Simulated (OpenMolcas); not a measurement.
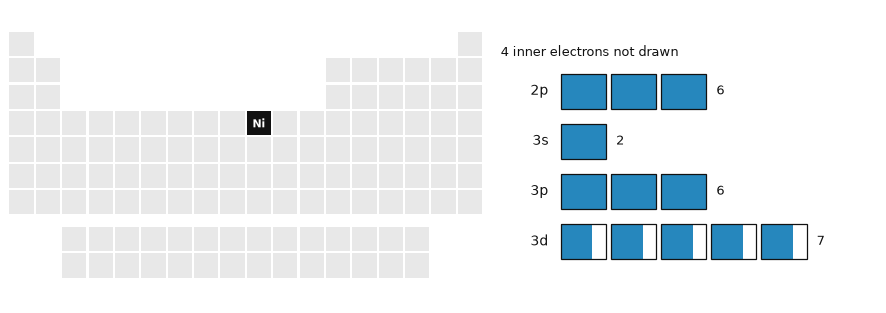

*Left, the place of nickel in the periodic table; right, the outer shells of the leading configuration of the lowest level: a box for each of the 2l + 1 orbitals, shaded by the share of the shell that is filled, with the electron count at the right.*

Ni³⁺: multiconfigurational calculation

- system: Ni³⁺, among 6 point charges of −1 e at 2.15 Å, trigonal antiprism (D3d), axial distortion 0.82, whose field is part of the energies.
- method: state-averaged CASSCF, active space 7 electrons in the shell 3d, basis ANO-RCC-VDZP, DKH2 scalar Hamiltonian, spin-orbit coupling by RASSI with atomic mean-field integrals (OpenMolcas)

Input:
```
&GATEWAY
Coord
1

Ni 0.0 0.0 0.0
Basis=ANO-RCC-VDZP
Group=XYZ
NoMove
AngMom=0.0 0.0 0.0
AMFI
XField
3 Angstrom 0
0.000000 1.517177 1.523376 -1.000000
1.313914 -0.758589 1.523376 -1.000000
1.313914 0.758589 -1.523376 -1.000000
&SEWARD
&RASSCF
FileOrb=start.orb
Symmetry=1
Spin=4
nActEl=7 0 0
Inactive=3 6
Ras2=5 0
CIRoot=10 10 1
SDav=10
CIMx=300
Iter=120 100
PrWF=0.3
OrbListing=Nothing
MaxOrb=0
>>> COPY $Project.JobIph JOB001
&RASSCF
FileOrb=start.orb
Symmetry=1
Spin=2
nActEl=7 0 0
Inactive=3 6
Ras2=5 0
CIRoot=40 40 1
SDav=40
CIMx=300
Iter=120 100
PrWF=0.3
OrbListing=Nothing
MaxOrb=0
>>> COPY $Project.JobIph JOB002
&RASSI
NrOfJobIphs=2 10 40
1 2 3 4 5 6 7 8 9 10
1 2 3 4 5 6 7 8 9 10 11 12 13 14 15 16 17 18 19 20 21 22 23 24 25 26 27
28 29 30 31 32 33 34 35 36 37 38 39 40
IphNames
JOB001
JOB002
EJob
SpinOrbit
DIPRint=1.0
SOCoupling=1000.0
Subsets=2
Property=9
'ANGMOM' 1 'ANGMOM' 2 'ANGMOM' 3 'MLTPL  1' 1 'MLTPL  1' 2 'MLTPL  1' 3
'AMFI' 1 'AMFI' 2 'AMFI' 3
SOProperty=3
'ANGMOM' 1 'ANGMOM' 2 'ANGMOM' 3
```

The file start.orb holds starting orbitals from an earlier step. A driver script formed the levels outside the program, from RASSI's spin-orbit matrix and the active-space energies, averaged over the components of each term or state.

Hardware: 1 CPU thread, shared host.

Log (extracts):
```
--- SEWARD ---
Basis set label: NI.ANO-RCC...5S4P2D1F.

      Electronic valence basis set:
      ------------------
      Associated Effective Charge  28.000000 au
      Associated Actual Charge     28.000000 au
      Nuclear Model: Point charge

      Shell  nPrim  nBasis  Cartesian Spherical Contaminant
         s      21       5        X
         p      15       4        X
         d      10       2                 X
         f       6       1                 X
                  Relativistic Douglas-Kroll-Hess integrals:
                    - DKH order of Hamiltonian: 2
                    - DKH order of Properties : 0
                  Atomic mean-field integrals
--- RASSCF ---
Wave function specifications:
      -----------------------------

      Number of closed shell electrons          18
      Number of electrons in active shells       7
      Max number of holes in RAS1 space          0
      Max nr of electrons in RAS3 space          0
      Number of inactive orbitals                9
      Number of active orbitals                  5
      Number of secondary orbitals              20
      Spin quantum number                      1.5
      State symmetry                             1
Orbital specifications:
      -----------------------

      Symmetry species                           1   2
                                                ag  au
      Frozen orbitals                            0   0
      Inactive orbitals                          3   6
      Active orbitals                            5   0
      RAS1 orbitals                              0   0
      RAS2 orbitals                              5   0
      RAS3 orbitals                              0   0
      Secondary orbitals                         7  13
      Deleted orbitals                           0   0
      Number of basis functions                 15  19
      Number of CSFs                            10
      Number of root(s) required                10
      Iter CI   SX   CI       RASSCF       Energy    max ROT     max BLB   max BLB  Level Ln srch  Step   QN
          iter iter root      energy       change     param      element    value   shift minimum  type update
 Nr of preliminary CI iterations:   1
      Total energies have been shifted. Add                -1000.00 au
        1   1    6    0  -520.95447884    0.00E+00   1.61E-01*   5  12 1  6.39E-01*  0.00   0.00    SX    NO
        2   1    6    0  -521.26732044   -3.13E-01*  7.92E-02    4  10 2  4.32E-01*  0.00   0.00    SX    NO
        3   1    6    0  -521.30763076   -4.03E-02* -6.31E-02    6  12 2 -2.32E-01*  0.00   0.00    SX    NO
        4   1    6    0  -521.32926313   -2.16E-02*  4.68E-02    4  10 2  1.83E-01*  0.00   0.00    SX    NO
        5   1    6    0  -521.33799490   -8.73E-03* -1.88E-02    6  12 2 -1.38E-01*  0.00   0.56    LS   YES
        6   1    5    0  -521.35246888   -1.45E-02* -2.16E-03    5  12 1  1.04E-02*  0.00   1.09    QN   YES
        7   1    4    0  -521.35258499   -1.16E-04* -5.39E-05    4  10 2  8.66E-04*  0.00   0.98    QN   YES
        8   1    3    0  -521.35258522   -2.33E-07* -7.98E-06    4  10 2  9.51E-05   0.00   1.12    QN   YES
        9   1    3    0  -521.35258523   -3.88E-09   1.33E-06    6  10 1  1.76E-06   0.00   1.01    QN   YES
      Convergence after  9 iterations
       10   1    3    0  -521.35258523   -8.19E-12   1.33E-06    6  10 1 -2.59E-07   0.00   1.01    QN   YES
      Natural orbitals and occupation numbers for root  1
      sym 1:   1.886356   1.113644   1.000000   1.113644   1.886356
      Natural orbitals and occupation numbers for root  2
      sym 1:   1.013728   1.000000   1.986272   1.013728   1.986272
      Natural orbitals and occupation numbers for root  3
      sym 1:   1.986273   1.000000   1.986273   1.013727   1.013727
::    RASSCF root number  1 Total energy:  -1521.38587873
::    RASSCF root number  2 Total energy:  -1521.38471406
::    RASSCF root number  3 Total energy:  -1521.38471406
::    RASSCF root number  4 Total energy:  -1521.38392405
::    RASSCF root number  5 Total energy:  -1521.37901300
::    RASSCF root number  6 Total energy:  -1521.37901300
::    RASSCF root number  7 Total energy:  -1521.37548553
::    RASSCF root number  8 Total energy:  -1521.29435508
::    RASSCF root number  9 Total energy:  -1521.27937738
::    RASSCF root number 10 Total energy:  -1521.27937737
--- RASSCF ---
Wave function specifications:
      -----------------------------

      Number of closed shell electrons          18
      Number of electrons in active shells       7
      Max number of holes in RAS1 space          0
      Max nr of electrons in RAS3 space          0
      Number of inactive orbitals                9
      Number of active orbitals                  5
      Number of secondary orbitals              20
      Spin quantum number                      0.5
      State symmetry                             1
Orbital specifications:
      -----------------------

      Symmetry species                           1   2
                                                ag  au
      Frozen orbitals                            0   0
      Inactive orbitals                          3   6
      Active orbitals                            5   0
      RAS1 orbitals                              0   0
      RAS2 orbitals                              5   0
      RAS3 orbitals                              0   0
      Secondary orbitals                         7  13
      Deleted orbitals                           0   0
      Number of basis functions                 15  19
      Number of CSFs                            40
      Number of root(s) required                40
      Iter CI   SX   CI       RASSCF       Energy    max ROT     max BLB   max BLB  Level Ln srch  Step   QN
          iter iter root      energy       change     param      element    value   shift minimum  type update
 Nr of preliminary CI iterations:   1
      Total energies have been shifted. Add                -1000.00 au
        1   1    5    0  -521.21303659    0.00E+00   6.14E-03    6  13 1 -1.80E-02*  0.00   0.00    SX    NO
        2   1    5    0  -521.21326943   -2.33E-04* -3.52E-03    6  12 2 -1.66E-02*  0.00   0.00    SX    NO
        3   1    5    0  -521.21332804   -5.86E-05* -3.02E-03    6  12 2  1.10E-02*  0.00   0.00    SX    NO
        4   1    5    0  -521.21336290   -3.49E-05* -2.39E-03    6  12 2 -9.11E-03*  0.00   0.00    SX    NO
        5   1    5    0  -521.21338548   -2.26E-05* -1.05E-03    6  12 2  7.23E-03*  0.00   0.56    LS   YES
        6   1    3    0  -521.21342526   -3.98E-05* -7.59E-06    6  13 1 -3.48E-05   0.00   1.00    QN   YES
        7   1    3    0  -521.21342526   -1.30E-09   4.45E-07    6  12 2 -3.44E-06   0.00   1.04    QN   YES
      Convergence after  7 iterations
        8   1    3    0  -521.21342526   -5.46E-12   4.45E-07    6  12 2 -5.11E-07   0.00   1.04    QN   YES
      Natural orbitals and occupation numbers for root  1
      sym 1:   1.546339   1.211810   1.483702   1.211810   1.546339
      Natural orbitals and occupation numbers for root  2
      sym 1:   1.615436   1.281067   1.391781   1.150605   1.561112
      Natural orbitals and occupation numbers for root  3
      sym 1:   1.629655   1.143422   1.392423   1.295690   1.538811
::    RASSCF root number  1 Total energy:  -1521.28731530
::    RASSCF root number  2 Total energy:  -1521.28701354
::    RASSCF root number  3 Total energy:  -1521.28701354
::    RASSCF root number  4 Total energy:  -1521.28562994
::    RASSCF root number  5 Total energy:  -1521.28562994
::    RASSCF root number  6 Total energy:  -1521.28419517
::    RASSCF root number  7 Total energy:  -1521.28368719
::    RASSCF root number  8 Total energy:  -1521.28320924
::    RASSCF root number  9 Total energy:  -1521.28320924
::    RASSCF root number 10 Total energy:  -1521.26107397
::    RASSCF root number 11 Total energy:  -1521.26036878
::    RASSCF root number 12 Total energy:  -1521.26036878
::    RASSCF root number 13 Total energy:  -1521.25788177
::    RASSCF root number 14 Total energy:  -1521.25788177
::    RASSCF root number 15 Total energy:  -1521.25548852
::    RASSCF root number 16 Total energy:  -1521.25548852
::    RASSCF root number 17 Total energy:  -1521.25292068
::    RASSCF root number 18 Total energy:  -1521.25241219
::    RASSCF root number 19 Total energy:  -1521.24948021
::    RASSCF root number 20 Total energy:  -1521.24590452
::    RASSCF root number 21 Total energy:  -1521.24590452
::    RASSCF root number 22 Total energy:  -1521.24536715
::    RASSCF root number 23 Total energy:  -1521.24536715
::    RASSCF root number 24 Total energy:  -1521.24186661
::    RASSCF root number 25 Total energy:  -1521.24186661
::    RASSCF root number 26 Total energy:  -1521.23745209
::    RASSCF root number 27 Total energy:  -1521.23745209
::    RASSCF root number 28 Total energy:  -1521.23686963
::    RASSCF root number 29 Total energy:  -1521.15771757
::    RASSCF root number 30 Total energy:  -1521.15762657
--- RASSI ---
SPIN-FREE ENERGIES:
  (Shifted by EMIN (a.u.) =      -1521.3858787345)

 SF State       Relative EMIN(au)   Rel lowest level(eV)    D:o, cm**(-1)      L_eff

     1             0.0000000000        0.0000000000              0.0000         3.0
     2             0.0011646753        0.0316924284            255.6167         3.0
     3             0.0011646758        0.0316924432            255.6168         3.0
     4             0.0019546876        0.0531897594            429.0043         3.0
     5             0.0068657347        0.1868261582           1506.8546         3.0
     6             0.0068657358        0.1868261882           1506.8548         3.0
     7             0.0103932029        0.2828134592           2281.0444         3.0
     8             0.0915236554        2.4904855375          20087.1205         1.1
    11             0.0985634310        2.6820475895          21632.1727         4.0
    12             0.0988651898        2.6902588662          21698.4011         4.0
    13             0.0988651898        2.6902588662          21698.4011         4.0
    14             0.1002487915        2.7279085869          22002.0666         4.0
    15             0.1002487915        2.7279085869          22002.0666         4.0
    16             0.1016835646        2.7669507506          22316.9629         4.0
    17             0.1021915414        2.7807735054          22428.4509         4.0
    18             0.1026694981        2.7937793697          22533.3503         4.0
    19             0.1026694981        2.7937793697          22533.3503         4.0
     9             0.1065013581        2.8980495896          23374.3463         1.0
    10             0.1065013686        2.8980498760          23374.3486         1.0
    20             0.1248047678        3.3961107426          27391.4804         4.9
    21             0.1255099532        3.4152998149          27546.2507         4.7
    22             0.1255099586        3.4152999610          27546.2519         4.7
    23             0.1279969666        3.4829748965          28092.0871         4.4
    24             0.1279969672        3.4829749117          28092.0872         4.4
    25             0.1303902179        3.5480985818          28617.3450         2.9
    26             0.1303902179        3.5480985818          28617.3450         2.9
    27             0.1329580550        3.6179729896          29180.9201         4.4
    28             0.1334665464        3.6318097458          29292.5211         5.0
    29             0.1363985212        3.7115928442          29936.0152         2.4
    30             0.1399742156        3.8088924462          30720.7894         4.9
    31             0.1399742156        3.8088924462          30720.7894         4.9
    32             0.1405115876        3.8235150830          30838.7289         2.7
    33             0.1405115876        3.8235150830          30838.7289         2.7
    34             0.1440121269        3.9187696088          31607.0085         4.7
    35             0.1440121269        3.9187696088          31607.0085         4.7
    36             0.1484266402        4.0388946354          32575.8821         2.0
    37             0.1484266418        4.0388946791          32575.8825         2.0
    38             0.1490091094        4.0547444305          32703.7194         2.1
    39             0.2281611607        6.2085814712          50075.5866         3.0
    40             0.2282521606        6.2110577038          50095.5588         3.0
Eigenvalues of complex Hamiltonian:
   -----------------------------------
  (Shifted by EMIN (a.u.) =      -1521.3858787345)

 SO State       Relative EMIN(au)   Rel lowest level(eV)    D:o, cm**(-1)     J-value

     1            -0.0045603474        0.0000000000              0.0000         3.2
     2            -0.0045603474        0.0000000000              0.0000         3.2
     3            -0.0044769913        0.0022682349             18.2945         2.0
     4            -0.0044769913        0.0022682349             18.2945         2.0
     5            -0.0031500274        0.0383767610            309.5295         3.7
     6            -0.0031500274        0.0383767610            309.5295         3.7
     7            -0.0012380314        0.0904048231            729.1641         3.9
     8            -0.0012380314        0.0904048231            729.1641         3.9
     9             0.0000581006        0.1256743702           1013.6322         3.3
    10             0.0000581006        0.1256743702           1013.6322         3.3
    11             0.0018315568        0.1739325723           1402.8608         2.6
    12             0.0018315568        0.1739325723           1402.8608         2.6
    13             0.0036972571        0.2247008633           1812.3347         2.5
    14             0.0036972571        0.2247008633           1812.3347         2.5
    15             0.0046488424        0.2505948180           2021.1835         3.0
    16             0.0046488424        0.2505948180           2021.1835         3.0
    17             0.0052602210        0.2672312776           2155.3656         3.3
    18             0.0052602210        0.2672312776           2155.3656         3.3
    19             0.0074134356        0.3258232329           2627.9416         2.1
    20             0.0074134356        0.3258232329           2627.9416         2.1
    21             0.0078725953        0.3383176059           2728.7155         2.0
    22             0.0078725953        0.3383176059           2728.7155         2.0
    23             0.0089504555        0.3676476739           2965.2785         2.6
    24             0.0089504555        0.3676476739           2965.2785         2.6
    25             0.0128102229        0.4726772967           3812.3995         1.9
    26             0.0128102229        0.4726772967           3812.3995         1.9
    27             0.0143060331        0.5133803658           4140.6919         1.7
    28             0.0143060331        0.5133803658           4140.6919         1.7
    29             0.0905858047        2.5890586930          20882.1666         1.6
    30             0.0905858047        2.5890586930          20882.1666         1.6
    31             0.0908416945        2.5960218100          20938.3280         2.1
    32             0.0908416945        2.5960218100          20938.3280         2.1
    33             0.0955568111        2.7243266692          21973.1764         4.4
    34             0.0955568111        2.7243266692          21973.1764         4.4
    35             0.0966577901        2.7542858330          22214.8134         4.2
    36             0.0966577901        2.7542858330          22214.8134         4.2
    37             0.0980824662        2.7930532460          22527.4937         3.8
    38             0.0980824662        2.7930532460          22527.4937         3.8
    39             0.0994627439        2.8306125154          22830.4296         3.1
    40             0.0994627439        2.8306125154          22830.4296         3.1
    41             0.0996350624        2.8353015385          22868.2491         1.8
Weights of the five most important spin-orbit-free states for each spin-orbit state.

 SO State  Total energy (au)           Spin-free states, spin, and weights
 -------------------------------------------------------------------------------------------------------
    1        -0.004560       1 1.5  0.3016    2 1.5  0.2965    3 1.5  0.2965    4 1.5  0.0930    6 1.5  0.0047
    2        -0.004560       1 1.5  0.3016    2 1.5  0.2965    3 1.5  0.2965    4 1.5  0.0930    6 1.5  0.0047
    3        -0.004477       1 1.5  0.5913    4 1.5  0.3746    6 1.5  0.0068    5 1.5  0.0068    3 1.5  0.0062
    4        -0.004477       1 1.5  0.5913    4 1.5  0.3746    6 1.5  0.0068    5 1.5  0.0068    3 1.5  0.0062
    5        -0.003150       3 1.5  0.3474    2 1.5  0.3474    4 1.5  0.1204    1 1.5  0.0677    5 1.5  0.0567
    6        -0.003150       3 1.5  0.3474    2 1.5  0.3474    4 1.5  0.1204    1 1.5  0.0677    5 1.5  0.0567
    7        -0.001238       3 1.5  0.3065    2 1.5  0.3065    5 1.5  0.1131    6 1.5  0.1131    4 1.5  0.1052
    8        -0.001238       3 1.5  0.3065    2 1.5  0.3065    5 1.5  0.1131    6 1.5  0.1131    4 1.5  0.1052
    9         0.000058       1 1.5  0.2820    2 1.5  0.1860    3 1.5  0.1860    6 1.5  0.1314    5 1.5  0.1314
   10         0.000058       1 1.5  0.2820    2 1.5  0.1860    3 1.5  0.1860    6 1.5  0.1314    5 1.5  0.1314
   11         0.001832       4 1.5  0.2669    2 1.5  0.2200    3 1.5  0.2200    1 1.5  0.0999    6 1.5  0.0708
   12         0.001832       4 1.5  0.2669    2 1.5  0.2200    3 1.5  0.2200    1 1.5  0.0999    6 1.5  0.0708
```

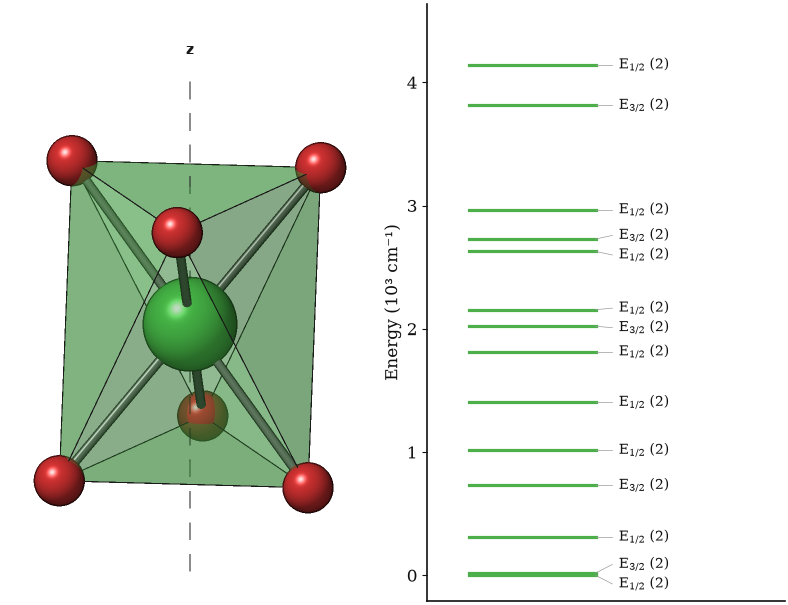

*Ni³⁺ (3d⁷) among 6 point charges of −1 e at 2.15 Å, arranged as: trigonal antiprism (D3d), axial distortion 0.82, with its levels. Labels give the representation in O, Td, D4 or D3 as the site allows (double group for half-integer spin) where it could be assigned and, in brackets, the degeneracy; spin-free states, where drawn, share the zero of the spin-orbit levels.*

The ground level is E₁/₂, a Kramers doublet, 100 % from states of spin multiplicity 4. Its principal g values are 2.59, 2.59 and 8.00, easy-axis. The next level lies at 18 cm⁻¹ (E₃/₂).

Key numbers:

- outcome: converged
- energy of the lowest spin-free term: −1521.38588 hartree
- energy of the lowest spin-orbit level: −1521.39044 hartree
- largest spread among components of a term: 0.0 cm⁻¹
- wall time: 11 s

Notes:

Without dynamic correlation the splittings between terms come out too large, often by 20 to 50 %. Caveats: point charges lack covalency, field too small at true ligand charges; small active space favours high spin, ground spin may be wrong.
